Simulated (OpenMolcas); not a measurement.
# Mn⁵⁺: multiconfigurational calculation

System: Mn⁵⁺.
Method: state-averaged SS-CASPT2, IPEA shift 0, active space 2 electrons in the shell 3d, basis ANO-RCC-VDZP, X2C scalar Hamiltonian, spin-orbit coupling by RASSI with atomic mean-field integrals (OpenMolcas).

**The input**
```
&GATEWAY
Coord
1

Mn 0.0 0.0 0.0
Basis=ANO-RCC-VDZP
Group=XYZ
NoMove
AngMom=0.0 0.0 0.0
AMFI
RX2C
&SEWARD
&RASSCF
FileOrb=start.orb
Symmetry=1
Spin=3
nActEl=2 0 0
Inactive=3 6
Ras2=5 0
CIRoot=10 10 1
SDav=10
CIMx=300
Iter=120 100
PrWF=0.3
OrbListing=Nothing
MaxOrb=0
Atom
>>> COPY $Project.JobIph JOB001
&RASSCF
FileOrb=start.orb
Symmetry=1
Spin=1
nActEl=2 0 0
Inactive=3 6
Ras2=5 0
CIRoot=15 15 1
SDav=15
CIMx=300
Iter=120 100
PrWF=0.3
OrbListing=Nothing
MaxOrb=0
Atom
CIOnly
>>> COPY $Project.JobIph JOB002
&RASSI
NrOfJobIphs=2 10 14
1 2 3 4 5 6 7 8 9 10
1 2 3 4 5 6 7 8 9 10 11 12 13 14
IphNames
JOB001
JOB002
EJob
SpinOrbit
DIPRint=1.0
SOCoupling=1000.0
Subsets=2
MEES
Property=10
'ANGMOM' 1 'ANGMOM' 2 'ANGMOM' 3 'MLTPL  1' 1 'MLTPL  1' 2 'MLTPL  1' 3
'AMFI' 1 'AMFI' 2 'AMFI' 3 'MLTPL  2' 6
SOProperty=3
'ANGMOM' 1 'ANGMOM' 2 'ANGMOM' 3
>>> COPY JOB001 $Project.JobIph
&CASPT2
Multistate=10 1 2 3 4 5 6 7 8 9 10
NoMult
Frozen=3 6
IPEA=0.0
MaxIter=60
WThr=0.0 0.3 0.05
PrWF=0.5
NoMix
>>> COPY JOB002 $Project.JobIph
&CASPT2
Multistate=14 1 2 3 4 5 6 7 8 9 10 11 12 13 14
NoMult
Frozen=3 6
IPEA=0.0
MaxIter=60
WThr=0.0 0.3 0.05
PrWF=0.5
NoMix
```

The file start.orb holds starting orbitals from an earlier step. A driver script formed the levels outside the program, from RASSI's spin-orbit matrix and the CASPT2 energies (for multi-state variants, the effective Hamiltonian), averaged over the components of each term or state. The log and the time are those of the CASPT2 step.

Hardware: 1 thread of Intel Xeon (Sapphire Rapids), 256 GiB of memory available, shared host.

Run as:
```bash
OMP_NUM_THREADS=1 MOLCAS_MEM=2252 MOLCAS_PROJECT=a pymolcas a.inp > a.log  # once for each step of the input, in one work folder
```

**Log (extracts)**
```
--- CASPT2 ---
Orbital specifications:
      -----------------------

      Symmetry species                           1   2
                                                ag  au
      Frozen orbitals                            3   6
      Inactive orbitals                          0   0
      Active orbitals                            5   0
      Secondary orbitals                         7  13
      Deleted orbitals                           0   0
      Number of basis functions                 15  19
Type of calculation                        SS-CASPT2
      Fock operator                              state-specific
      IPEA shift                                 0.00
      Real shift                                 0.00
      Imaginary shift                            0.00
      The input orbitals will be transformed to quasi-canonical
Reference energy:       -1150.9171536646
      E2 (Non-variational):      -0.0025295008
      E2 (Variational):          -0.0025295006
      Total energy:           -1150.9196831652
      Residual norm:              0.0000001082
      Reference weight:           0.99960
      Contributions to the CASPT2 correlation energy
      Active & Virtual Only:         -0.0025295008
      One Inactive Excited:           0.0000000000
      Two Inactive Excited:           0.0000000000
Reference energy:       -1150.9171536646
      E2 (Non-variational):      -0.0024308813
      E2 (Variational):          -0.0024308802
      Total energy:           -1150.9195845448
      Residual norm:              0.0000008260
      Reference weight:           0.99963
      Contributions to the CASPT2 correlation energy
      Active & Virtual Only:         -0.0024308813
      One Inactive Excited:           0.0000000000
      Two Inactive Excited:           0.0000000000
::    CASPT2 Root  1     Total energy:  -1150.91968317
::    CASPT2 Root  2     Total energy:  -1150.91958454
::    CASPT2 Root  3     Total energy:  -1150.91958225
::    CASPT2 Root  4     Total energy:  -1150.91964175
::    CASPT2 Root  5     Total energy:  -1150.91965365
::    CASPT2 Root  6     Total energy:  -1150.91962786
::    CASPT2 Root  7     Total energy:  -1150.91965315
::    CASPT2 Root  8     Total energy:  -1150.82869912
::    CASPT2 Root  9     Total energy:  -1150.82869912
::    CASPT2 Root 10     Total energy:  -1150.82869912
--- CASPT2 ---
Orbital specifications:
      -----------------------

      Symmetry species                           1   2
                                                ag  au
      Frozen orbitals                            3   6
      Inactive orbitals                          0   0
      Active orbitals                            5   0
      Secondary orbitals                         7  13
      Deleted orbitals                           0   0
      Number of basis functions                 15  19
Type of calculation                        SS-CASPT2
      Fock operator                              state-specific
      IPEA shift                                 0.00
      Real shift                                 0.00
      Imaginary shift                            0.00
      The input orbitals will be transformed to quasi-canonical
Reference energy:       -1150.8369914688
      E2 (Non-variational):      -0.0064641496
      E2 (Variational):          -0.0064641496
      Total energy:           -1150.8434556184
      Residual norm:              0.0000000551
      Reference weight:           0.99891
      Contributions to the CASPT2 correlation energy
      Active & Virtual Only:         -0.0064641496
      One Inactive Excited:           0.0000000000
      Two Inactive Excited:           0.0000000000
Reference energy:       -1150.8369914688
      E2 (Non-variational):      -0.0064641190
      E2 (Variational):          -0.0064641207
      Total energy:           -1150.8434555896
      Residual norm:              0.0000009921
      Reference weight:           0.99891
      Contributions to the CASPT2 correlation energy
      Active & Virtual Only:         -0.0064641190
      One Inactive Excited:           0.0000000000
      Two Inactive Excited:           0.0000000000
::    CASPT2 Root  1     Total energy:  -1150.84345562
::    CASPT2 Root  2     Total energy:  -1150.84345559
::    CASPT2 Root  3     Total energy:  -1150.84345569
::    CASPT2 Root  4     Total energy:  -1150.84345566
::    CASPT2 Root  5     Total energy:  -1150.84345568
::    CASPT2 Root  6     Total energy:  -1150.79569346
::    CASPT2 Root  7     Total energy:  -1150.79572732
::    CASPT2 Root  8     Total energy:  -1150.79572315
::    CASPT2 Root  9     Total energy:  -1150.79574142
::    CASPT2 Root 10     Total energy:  -1150.79570633
::    CASPT2 Root 11     Total energy:  -1150.79571451
::    CASPT2 Root 12     Total energy:  -1150.79571765
::    CASPT2 Root 13     Total energy:  -1150.79566287
::    CASPT2 Root 14     Total energy:  -1150.79572242
```

**Spin-orbit levels, grouped by J and assigned**

```csv
Configuration,Level,E (eV),LS purity (%),Landé g
3d²,³F₂,0,100,0.666
3d²,³F₃,0.08886,100,1.084
3d²,³F₄,0.2016,100,1.251
3d²,¹D₂,2.178,96,1.016
3d²,³P₀,2.535,100,–
3d²,³P₁,2.563,100,1.501
3d²,³P₂,2.636,97,1.484
3d²,¹G₄,3.490,100,1.000
```

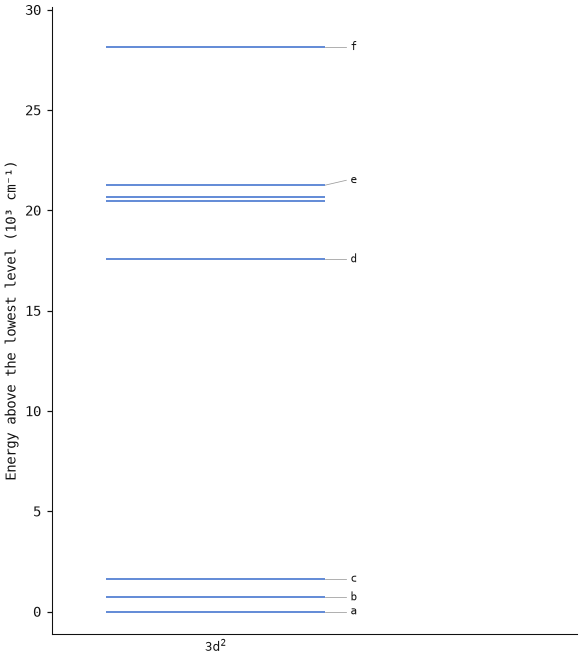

**Figure 1.** The lowest computed levels of Mn VI (Mn⁵⁺), 6 of them lettered. a: 3d² ³F₂ at 0; b: 3d² ³F₃ at 717 cm⁻¹; c: 3d² ³F₄ at 1,630 cm⁻¹; d: 3d² ¹D₂ at 17,600 cm⁻¹; e: 3d² ³P₂ at 21,300 cm⁻¹; f: 3d² ¹G₄ at 28,200 cm⁻¹.

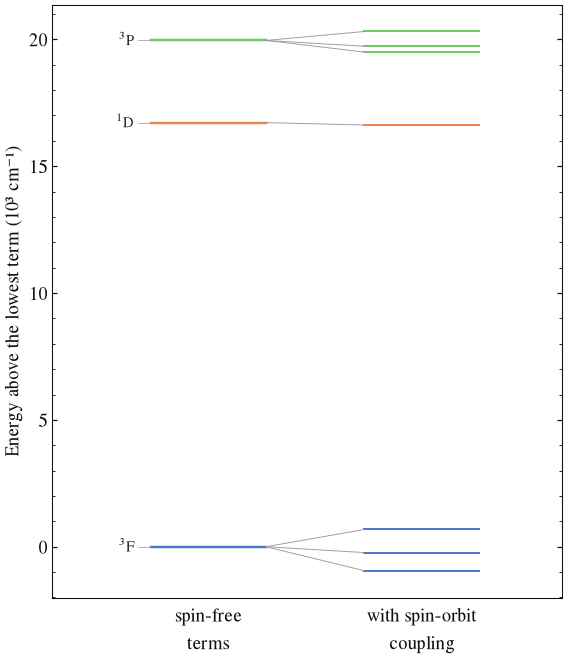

**Figure 2.** Terms of Mn VI (Mn⁵⁺) without and with spin-orbit coupling; the J values are left off. ³F (at 0) splits over 1,630 cm⁻¹ into J = 2, 3, 4 from the bottom up (normal); ¹D (at 16,700 cm⁻¹) gives the one level J = 2; ³P (at 20,000 cm⁻¹) splits over 812 cm⁻¹ into J = 0, 1, 2 from the bottom up (normal). The ground level lies 946 cm⁻¹ below the lowest term.

**Key numbers**

| quantity | value |
| --- | --- |
| outcome | converged |
| lowest level | 3d² ³F₂ |
| first excited level | 3d² ³F₃, 717 cm⁻¹ (measured: 746) |
| energy of the lowest spin-free term | −1150.91963 hartree |
| energy of the lowest spin-orbit level | −1150.92394 hartree |
| CASPT2 correlation energy | −0.0025 hartree |
| largest spread among components of a term | 22.1 cm⁻¹ |
| lowest reference weight | 0.999 |
| wall time | 0.98 s |

**Remarks**

To bear in mind: small basis contracted for the neutral atom, rough for a high charge; only configurations of the active space are included.
